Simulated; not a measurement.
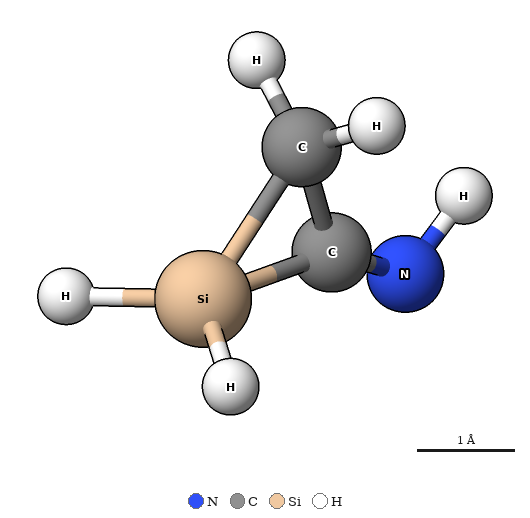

*The starting structure (ball-and-stick view, seen at an oblique angle).*

## C2H5NSi: molecular dynamics

- system: C2H5NSi, SMILES N=C1C[SiH2]1
- method: RKS revPBE-d3bjatm/6-31G*

The geometry comes from this level: PBE0-D4/def2-TZVP.

What the program printed:
```
Functional definition: revPBE
  name "revPBE"
  cite "Zhang & Yang, Phys. Rev. Lett. 80, 890 (1998) doi:10.1103/PhysRevLett.80.890"
  cite "Perdew, Burke & Ernzerhof, Phys. Rev. Lett. 77, 3865 (1996) doi:10.1103/PhysRevLett.77.3865"
  parameter kappa = 1.245
  parameter beta = 0.06672455060314922
  exchange = pbe_x(kappa = kappa, mu = beta*pi^2/3)
  correlation = pbe_c(beta = beta)
932 factors; their error is unknown
mean field evaluation 1: about -11509.0011 eV, gradient 5.9e1 eV
mean field evaluation 2: about -11479.2205 eV, gradient 1.1e2 eV
mean field evaluation 4: about -11516.8279 eV, gradient 1.9e1 eV
mean field evaluation 8: about -11517.6525 eV, gradient 1.0e-1 eV
mean field evaluation 16: about -11517.5736 eV, gradient 3.2e-4 eV
mean field -11517.57355569 eV, -423.2630212799 hartree, gradient 3.4e-5 eV, S^2 0.000000; 0 other end points of the search recorded, 0 dependent functions left out
the calculation of the forces begins
reference -11517.57359238 eV, -423.2630226282 hartree; 19, 19 occupied and 55, 55 virtual orbitals, 932 factors
md step     0: t =     0.00 fs  T =   500.0 K  F+E_penalty+E_count = -11518.02466630 eV  E_kin = 0.452410 eV  conserved = -11517.57225631 eV  (28 SCF iters)
these checks for a lower state are left out or cut short: starts, cluster_reference, orbital_swaps, neighbouring_geometries, increment
932 factors; their error is unknown
mean field -11517.39880239 eV, -423.2565992146 hartree, gradient 2.0e-5 eV, S^2 0.000000; 0 other end points of the search recorded, 0 dependent functions left out
the calculation of the forces begins
reference -11517.39883915 eV, -423.2566005655 hartree; 19, 19 occupied and 55, 55 virtual orbitals, 932 factors
md step     1: t =     2.00 fs  T =   360.5 K  F+E_penalty+E_count = -11517.85013766 eV  E_kin = 0.326197 eV  conserved = -11517.52394962 eV  (30 SCF iters, 3 dispersion substeps)
[... from here on the SCF iterations and repeated set-up lines of each step are left out, up to the last step ...]
md step     2: t =     4.00 fs  T =   307.9 K  F+E_penalty+E_count = -11517.81215106 eV  E_kin = 0.278596 eV  conserved = -11517.53363299 eV  (32 SCF iters, 3 dispersion substeps)
md step     3: t =     6.00 fs  T =   312.9 K  F+E_penalty+E_count = -11517.84113463 eV  E_kin = 0.283123 eV  conserved = -11517.55823879 eV  (31 SCF iters, 3 dispersion substeps)
md step     4: t =     8.00 fs  T =   166.5 K  F+E_penalty+E_count = -11517.66135913 eV  E_kin = 0.150640 eV  conserved = -11517.51112636 eV  (32 SCF iters, 3 dispersion substeps)
md step     5: t =    10.00 fs  T =   215.9 K  F+E_penalty+E_count = -11517.75528836 eV  E_kin = 0.195335 eV  conserved = -11517.56059799 eV  (32 SCF iters, 3 dispersion substeps)
md step     6: t =    12.00 fs  T =   223.5 K  F+E_penalty+E_count = -11517.73856374 eV  E_kin = 0.202242 eV  conserved = -11517.53732870 eV  (32 SCF iters, 3 dispersion substeps)
md step     7: t =    14.00 fs  T =   232.3 K  F+E_penalty+E_count = -11517.74365400 eV  E_kin = 0.210163 eV  conserved = -11517.53496626 eV  (32 SCF iters, 3 dispersion substeps)
md step     8: t =    16.00 fs  T =   318.3 K  F+E_penalty+E_count = -11517.83666418 eV  E_kin = 0.288013 eV  conserved = -11517.55079976 eV  (32 SCF iters, 3 dispersion substeps)
md step     9: t =    18.00 fs  T =   305.5 K  F+E_penalty+E_count = -11517.80736763 eV  E_kin = 0.276424 eV  conserved = -11517.53394133 eV  (30 SCF iters, 3 dispersion substeps)
md step    10: t =    20.00 fs  T =   356.9 K  F+E_penalty+E_count = -11517.87432314 eV  E_kin = 0.322911 eV  conserved = -11517.55540616 eV  (32 SCF iters, 3 dispersion substeps)
md step    11: t =    22.00 fs  T =   359.6 K  F+E_penalty+E_count = -11517.87060130 eV  E_kin = 0.325348 eV  conserved = -11517.55040457 eV  (32 SCF iters, 3 dispersion substeps)
md step    12: t =    24.00 fs  T =   246.4 K  F+E_penalty+E_count = -11517.74743788 eV  E_kin = 0.222961 eV  conserved = -11517.53067534 eV  (32 SCF iters, 3 dispersion substeps)
md step    13: t =    26.00 fs  T =   272.9 K  F+E_penalty+E_count = -11517.78321328 eV  E_kin = 0.246901 eV  conserved = -11517.54350524 eV  (32 SCF iters, 3 dispersion substeps)
md step    14: t =    28.00 fs  T =   262.9 K  F+E_penalty+E_count = -11517.78588148 eV  E_kin = 0.237913 eV  conserved = -11517.55628169 eV  (32 SCF iters, 3 dispersion substeps)
md step    15: t =    30.00 fs  T =   193.8 K  F+E_penalty+E_count = -11517.69705712 eV  E_kin = 0.175362 eV  conserved = -11517.53104558 eV  (32 SCF iters, 3 dispersion substeps)
md step    16: t =    32.00 fs  T =   267.9 K  F+E_penalty+E_count = -11517.78499667 eV  E_kin = 0.242408 eV  conserved = -11517.55309824 eV  (32 SCF iters, 3 dispersion substeps)
md step    17: t =    34.00 fs  T =   252.9 K  F+E_penalty+E_count = -11517.75148425 eV  E_kin = 0.228813 eV  conserved = -11517.53458169 eV  (48 SCF iters, 3 dispersion substeps)
md step    18: t =    36.00 fs  T =   309.9 K  F+E_penalty+E_count = -11517.80476074 eV  E_kin = 0.280423 eV  conserved = -11517.53787251 eV  (31 SCF iters, 3 dispersion substeps)
md step    19: t =    38.00 fs  T =   365.6 K  F+E_penalty+E_count = -11517.87833304 eV  E_kin = 0.330760 eV  conserved = -11517.56316053 eV  (32 SCF iters, 3 dispersion substeps)
md step    20: t =    40.00 fs  T =   288.5 K  F+E_penalty+E_count = -11517.75992835 eV  E_kin = 0.261048 eV  conserved = -11517.51653738 eV  (31 SCF iters, 3 dispersion substeps)
md step    21: t =    42.00 fs  T =   372.7 K  F+E_penalty+E_count = -11517.87754771 eV  E_kin = 0.337270 eV  conserved = -11517.56013676 eV  (31 SCF iters, 3 dispersion substeps)
md step    22: t =    44.00 fs  T =   284.5 K  F+E_penalty+E_count = -11517.77236013 eV  E_kin = 0.257432 eV  conserved = -11517.53705658 eV  (31 SCF iters, 3 dispersion substeps)
md step    23: t =    46.00 fs  T =   207.7 K  F+E_penalty+E_count = -11517.68662260 eV  E_kin = 0.187935 eV  conserved = -11517.52260301 eV  (32 SCF iters, 3 dispersion substeps)
md step    24: t =    48.00 fs  T =   284.9 K  F+E_penalty+E_count = -11517.79610696 eV  E_kin = 0.257765 eV  conserved = -11517.56416315 eV  (32 SCF iters, 3 dispersion substeps)
md step    25: t =    50.00 fs  T =   181.3 K  F+E_penalty+E_count = -11517.64979739 eV  E_kin = 0.164072 eV  conserved = -11517.51343511 eV  (31 SCF iters, 3 dispersion substeps)
md step    26: t =    52.00 fs  T =   245.5 K  F+E_penalty+E_count = -11517.74757906 eV  E_kin = 0.222092 eV  conserved = -11517.55503780 eV  (32 SCF iters, 3 dispersion substeps)
md step    27: t =    54.00 fs  T =   240.9 K  F+E_penalty+E_count = -11517.72428886 eV  E_kin = 0.217950 eV  conserved = -11517.53809305 eV  (31 SCF iters, 3 dispersion substeps)
md step    28: t =    56.00 fs  T =   227.1 K  F+E_penalty+E_count = -11517.69119895 eV  E_kin = 0.205524 eV  conserved = -11517.51965183 eV  (31 SCF iters, 3 dispersion substeps)
md step    29: t =    58.00 fs  T =   391.3 K  F+E_penalty+E_count = -11517.88120913 eV  E_kin = 0.354033 eV  conserved = -11517.56422851 eV  (30 SCF iters, 3 dispersion substeps)
these checks for a lower state are left out or cut short: starts, cluster_reference, orbital_swaps, neighbouring_geometries, increment
932 factors; their error is unknown
mean field -11517.30597910 eV, -423.2531880214 hartree, gradient 1.7e-5 eV, S^2 0.000000; 0 other end points of the search recorded, 0 dependent functions left out
the calculation of the forces begins
reference -11517.30601626 eV, -423.2531893870 hartree; 19, 19 occupied and 55, 55 virtual orbitals, 932 factors
932 factors; their error is unknown
mean field evaluation 256: about -11517.3875 eV, gradient 3.2e-1 eV
mean field -11517.30597910 eV, -423.2531880214 hartree, gradient 1.4e-5 eV, S^2 0.000000; 1 other end points of the search recorded, 0 dependent functions left out
the calculation of the forces begins
reference -11517.30601626 eV, -423.2531893870 hartree; 19, 19 occupied and 55, 55 virtual orbitals, 932 factors
md step    30: t =    60.00 fs  T =   308.8 K  F+E_penalty+E_count = -11517.76062324 eV  E_kin = 0.279386 eV  conserved = -11517.52186019 eV  (51 SCF iters, 3 dispersion substeps)
```

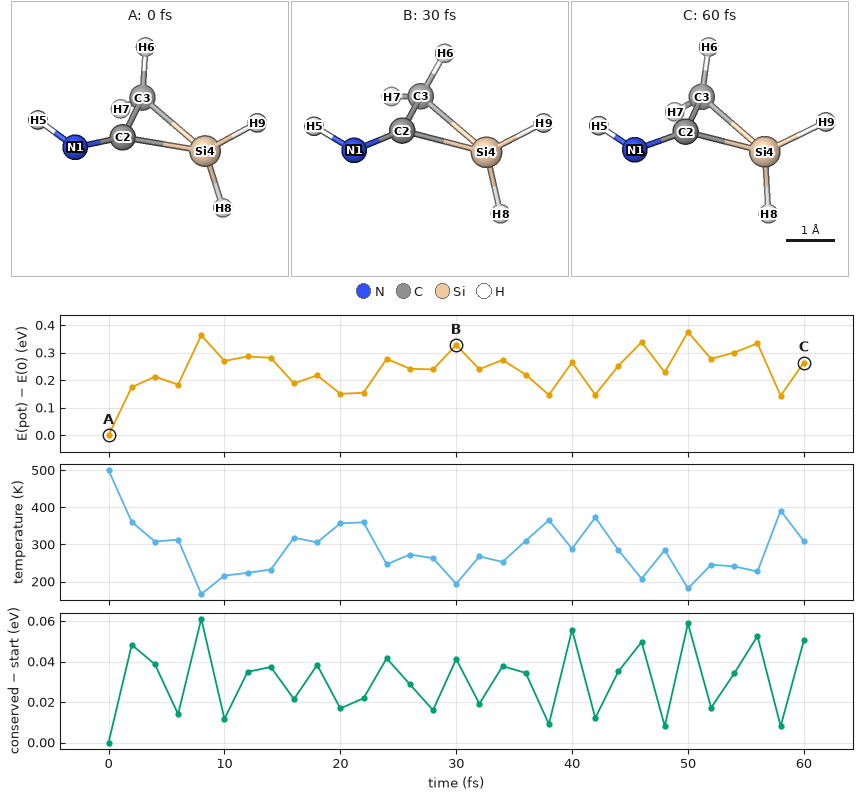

*Frames of the molecular dynamics (ball-and-stick, seen at a tilt) above the curves, on which the letters mark them.*

The trajectory kept here has 31 frames over 60 fs. The temperature starts at 500 K, ranges from 166 to 500 K and averages 276 K over the second half. The potential energy ends 0.264 eV above its first value. The conserved quantity stays within 0.061 eV. After an unweighted best fit of the last frame on the first, the root-mean-square displacement is 0.21 Å.

```
Total energy: -11517.76066040 eV, -423.2698972510 hartree
Atom 0 at    -1.160130     0.874160    -1.374460 Å, force    -2.002237    -0.250599     0.303385 eV/Å
Atom 1 at    -0.568384     0.429057    -0.350941 Å, force     1.674291    -0.053945     0.485757 eV/Å
Atom 2 at     0.940952     0.196286     0.018972 Å, force    -2.565043     0.064236     1.002776 eV/Å
Atom 3 at    -0.368087    -0.931645     0.864292 Å, force     0.510863     0.240249     0.272647 eV/Å
Atom 4 at    -0.519346     1.419772    -1.915216 Å, force     1.063396     0.809948    -1.031329 eV/Å
Atom 5 at     1.481277     0.923164     0.583885 Å, force     0.304079     0.808406     0.857759 eV/Å
Atom 6 at     1.504439    -0.168263    -0.768999 Å, force     1.392702    -0.915873    -1.983894 eV/Å
Atom 7 at    -0.504703    -2.257132     0.275411 Å, force    -0.129015    -0.778625    -0.119000 eV/Å
Atom 8 at    -0.420923    -0.872290     2.345547 Å, force    -0.249036     0.076202     0.211900 eV/Å
Dipole moment:     0.395595    -0.035365     0.152639 e Å
```

Trajectory as extended XYZ (Å, eV, eV/Å), 11 of the 31 frames kept, from step=0 to step=30:
```
9
Properties=species:S:1:pos:R:3:forces:R:3 step=0 time_fs=0.0 energy=-11518.02467 temperature=500.0
N    -1.1848    0.9541   -1.3185   -1.3995   0.3987  -0.7861
C    -0.5168    0.3113   -0.4706    0.5793  -0.3138   0.4819
C     0.9034    0.1916    0.0289    0.2713   0.0831  -0.0130
Si   -0.3509   -0.9330    0.8706   -0.2619  -0.4489   0.3974
H    -0.5821    1.6033   -1.8371    0.3948   0.3724  -0.2849
H     1.2977    1.0524    0.5680    0.1846   0.2984   0.1938
H     1.6248   -0.2342   -0.6676    0.2963  -0.1430  -0.2297
H    -0.3286   -2.3787    0.5574    0.0117  -0.2988  -0.0476
H    -0.7742   -0.6132    2.2517   -0.0768   0.0518   0.2882
9
Properties=species:S:1:pos:R:3:forces:R:3 step=3 time_fs=6.0 energy=-11517.84114 temperature=312.9
N    -1.1898    0.9432   -1.3018   -0.1891   0.8571  -1.9465
C    -0.5107    0.2994   -0.4521    0.2213   0.7001  -0.2617
C     0.9122    0.2086    0.0486    0.6285  -0.3697  -0.7047
Si   -0.3484   -0.9318    0.8505   -0.6376  -0.6244   1.7280
H    -0.5536    1.5161   -1.9713   -0.6445  -0.5009   1.1375
H     1.2337    1.1279    0.5646    0.2417  -0.2737   0.1160
H     1.6432   -0.2508   -0.6366    0.1815   0.3450  -0.0060
H    -0.6195   -2.3747    0.5222    0.3581   0.0976   0.0329
H    -0.6434   -0.5306    2.2710   -0.1600  -0.2311  -0.0956
9
Properties=species:S:1:pos:R:3:forces:R:3 step=6 time_fs=12.0 energy=-11517.73856 temperature=223.5
N    -1.2093    0.9404   -1.3170   -0.4404  -1.3816   0.8945
C    -0.5004    0.3068   -0.4415   -0.6379   1.3581  -0.9942
C     0.9344    0.2168    0.0514    1.5909  -0.4735  -1.3800
Si   -0.3534   -0.9375    0.8499   -0.5052  -0.6772   1.4423
H    -0.5727    1.4312   -1.9222    0.8401   1.0985  -0.8043
H     1.2462    1.1397    0.6147   -0.0624  -0.8217  -0.1176
H     1.7656   -0.1894   -0.6500   -1.1310   0.7590   0.8568
H    -0.7862   -2.3618    0.4950    0.5788   0.4058   0.1530
H    -0.5702   -0.5190    2.2775   -0.2330  -0.2674  -0.0504
9
Properties=species:S:1:pos:R:3:forces:R:3 step=9 time_fs=18.0 energy=-11517.80737 temperature=305.5
N    -1.2262    0.9217   -1.3311    0.8348   0.7013  -0.9095
C    -0.5018    0.3481   -0.4527    0.6813  -0.0904   0.8503
C     0.9750    0.2133    0.0289   -2.7806  -0.2303   0.7212
Si   -0.3634   -0.9487    0.8660    0.3924   1.1903  -0.0067
H    -0.5480    1.5128   -1.9124   -0.7831  -0.3054   0.2561
H     1.2729    1.0061    0.6961    0.0582   0.5518   0.7273
H     1.7612   -0.0242   -0.6032    1.6654  -0.8068  -1.7571
H    -0.7841   -2.2829    0.4988    0.0869  -1.0033  -0.2123
H    -0.5738   -0.5888    2.2836   -0.1554  -0.0072   0.3307
9
Properties=species:S:1:pos:R:3:forces:R:3 step=12 time_fs=24.0 energy=-11517.74744 temperature=246.4
N    -1.2301    0.9092   -1.3568    0.5756   0.5688   0.1028
C    -0.4884    0.3910   -0.4453    0.4524  -0.1828   0.5433
C     0.9810    0.2034    0.0060    0.6879   0.4032  -0.0470
Si   -0.3707   -0.9507    0.8830   -0.0631  -0.5632  -0.7483
H    -0.6586    1.6057   -1.9149   -0.1987  -0.6011   0.0799
H     1.2813    0.8929    0.8796   -0.2532  -0.5473  -1.1998
H     1.8713    0.0431   -0.7595   -1.7155   0.1193   1.4259
H    -0.7158   -2.4122    0.4685    0.3451   0.8272   0.2918
H    -0.6227   -0.6728    2.3598    0.1695  -0.0241  -0.4486
9
Properties=species:S:1:pos:R:3:forces:R:3 step=15 time_fs=30.0 energy=-11517.69706 temperature=193.8
N    -1.2244    0.9040   -1.3745    0.0367  -1.1703   2.1967
C    -0.4643    0.4290   -0.4236   -0.7543   0.0730  -0.6254
C     0.9756    0.1984   -0.0105   -2.9563  -0.4349   0.8736
Si   -0.3778   -0.9563    0.8904    0.2791   0.6105  -1.3712
H    -0.7582    1.5840   -1.9576    1.0096   0.5129  -0.7754
H     1.2610    0.7421    0.8515    0.6525   1.2799   1.0585
H     1.7224    0.0772   -0.7242    1.6575  -0.5469  -1.4576
H    -0.5509   -2.3571    0.5071   -0.1102  -0.5832  -0.2157
H    -0.6227   -0.7543    2.3336    0.1855   0.2590   0.3166
9
Properties=species:S:1:pos:R:3:forces:R:3 step=18 time_fs=36.0 energy=-11517.80476 temperature=309.9
N    -1.2098    0.8883   -1.3571    0.4534   1.0219  -0.9253
C    -0.4578    0.4676   -0.4149   -0.5870  -0.5866   0.2486
C     0.9297    0.1907   -0.0082    1.8926   0.5515   0.5858
Si   -0.3823   -0.9568    0.8826    0.1448  -0.0455  -0.5823
H    -0.6799    1.5184   -2.0739   -0.4162  -0.9742   1.0747
H     1.3461    0.8162    0.8676   -0.5091  -0.4169  -1.2180
H     1.7392    0.0052   -0.8053   -0.9806   0.0603   1.0234
H    -0.4053   -2.4194    0.4975   -0.1809   0.2950  -0.0175
H    -0.5576   -0.7630    2.3675    0.1831   0.0946  -0.1894
9
Properties=species:S:1:pos:R:3:forces:R:3 step=21 time_fs=42.0 energy=-11517.87755 temperature=372.7
N    -1.1931    0.8837   -1.3465   -1.0288   0.0221  -0.5739
C    -0.4686    0.4886   -0.3983   -0.2831  -1.3518   1.1302
C     0.9089    0.1925    0.0117    0.9165  -0.5514  -0.8264
Si   -0.3846   -0.9561    0.8676    0.1924   0.0504   0.2877
H    -0.5944    1.3139   -2.0489    0.4446   0.7635  -0.7102
H     1.3641    0.9009    0.6816    0.2813   0.5704   0.6868
H     1.6415   -0.1205   -0.7673   -0.2716   0.0652   0.1698
H    -0.3239   -2.4282    0.4686   -0.2286   0.5131   0.0170
H    -0.4347   -0.7372    2.3596   -0.0228  -0.0816  -0.1810
9
Properties=species:S:1:pos:R:3:forces:R:3 step=24 time_fs=48.0 energy=-11517.79611 temperature=284.9
N    -1.1885    0.8851   -1.3576    0.6207  -0.1825  -0.1426
C    -0.4896    0.4751   -0.3565   -0.8545  -0.4404  -0.8525
C     0.9123    0.1919    0.0259    0.4839   0.6293   0.1291
Si   -0.3846   -0.9526    0.8556    0.3389   1.2397   0.8913
H    -0.4999    1.2514   -2.0725   -0.4186   0.3111   0.3603
H     1.3889    1.0287    0.5977   -0.1197  -0.7178  -0.0265
H     1.5455   -0.2314   -0.7504    0.4328   0.1023  -0.4136
H    -0.3169   -2.3335    0.4245   -0.1959  -0.8259  -0.3679
H    -0.3192   -0.7337    2.3137   -0.2874  -0.1159   0.4224
9
Properties=species:S:1:pos:R:3:forces:R:3 step=27 time_fs=54.0 energy=-11517.72429 temperature=240.9
N    -1.1765    0.8808   -1.3694    0.6338   0.0764  -0.0226
C    -0.5317    0.4484   -0.3357    0.1931   0.3961  -1.4885
C     0.9277    0.1976    0.0349    0.6284  -0.3591  -1.4327
Si   -0.3801   -0.9386    0.8540    0.6303  -0.9048   1.0338
H    -0.4696    1.3251   -2.0442   -0.6562  -0.1963   0.7632
H     1.4370    1.0419    0.5695   -0.1835  -0.7834  -0.1342
H     1.5360   -0.2991   -0.8244   -0.6329   1.0883   1.1888
H    -0.3802   -2.3950    0.3003   -0.1804   0.8786   0.4116
H    -0.3006   -0.7742    2.3622   -0.4325  -0.1957  -0.3194
9
Properties=species:S:1:pos:R:3:forces:R:3 step=30 time_fs=60.0 energy=-11517.76062 temperature=308.8
N    -1.1601    0.8742   -1.3745   -2.0022  -0.2506   0.3034
C    -0.5684    0.4291   -0.3509    1.6743  -0.0539   0.4858
C     0.9410    0.1963    0.0190   -2.5650   0.0642   1.0028
Si   -0.3681   -0.9316    0.8643    0.5109   0.2402   0.2726
H    -0.5193    1.4198   -1.9152    1.0634   0.8099  -1.0313
H     1.4813    0.9232    0.5839    0.3041   0.8084   0.8578
H     1.5044   -0.1683   -0.7690    1.3927  -0.9159  -1.9839
H    -0.5047   -2.2571    0.2754   -0.1290  -0.7786  -0.1190
H    -0.4209   -0.8723    2.3455   -0.2490   0.0762   0.2119
```

The run was set up as follows.

Input file:
```yaml
crystal:
  periodic: [false, false, false]
  atoms:
    - {symbol: N, position_ang: [-1.184780, 0.954146, -1.318477]}
    - {symbol: C, position_ang: [-0.516842, 0.311277, -0.470553]}
    - {symbol: C, position_ang: [0.903377, 0.191636, 0.028944]}
    - {symbol: Si, position_ang: [-0.350887, -0.932973, 0.870636]}
    - {symbol: H, position_ang: [-0.582148, 1.603260, -1.837111]}
    - {symbol: H, position_ang: [1.297740, 1.052418, 0.567968]}
    - {symbol: H, position_ang: [1.624770, -0.234175, -0.667627]}
    - {symbol: H, position_ang: [-0.328560, -2.378695, 0.557437]}
    - {symbol: H, position_ang: [-0.774168, -0.613194, 2.251684]}
basis:
  gaussian: {orbitals: "6-31G*"}
hamiltonian: {xc: {name: revPBE}, dispersion: d3bjatm}
md: {timestep: 2 fs, n_steps: 30, ensemble: nvt_nose_hoover, temperature: 500, initial_velocities: maxwell_boltzmann, seed: 499}
```

Command:
```bash
dft run in.yaml --threads 2 --pin off --events-out ev --progress --plain --max-ram 4352MiB
```

Summary:

- outcome: finished
- mean temperature over the second half: 276 K
- trajectory: 30 steps, 60 fs
- ensemble: nvt_nose_hoover
- temperature in the input: 500 K
- time step: 2 fs
- potential energy (last step): −11517.7607 eV
- mean-field energy (last step): −11517.3060 eV
- dispersion energy (last step): −0.4546 eV
- SCF solution under orbital rotations (last step): stable
- largest force (length of the vector) (last step): 2.755 eV/Å
- dipole moment (last step): 2.04 D
- hardware: 2 threads of Arm Neoverse V1, 23 GiB of memory available, shared host
- wall time: 39 s (CPU time 74 s)
- peak memory: 0.41 GiB

So short a trajectory is not equilibrated. The temperature stays far from the 500 K of the thermostat over the second half: the run isn't equilibrated.
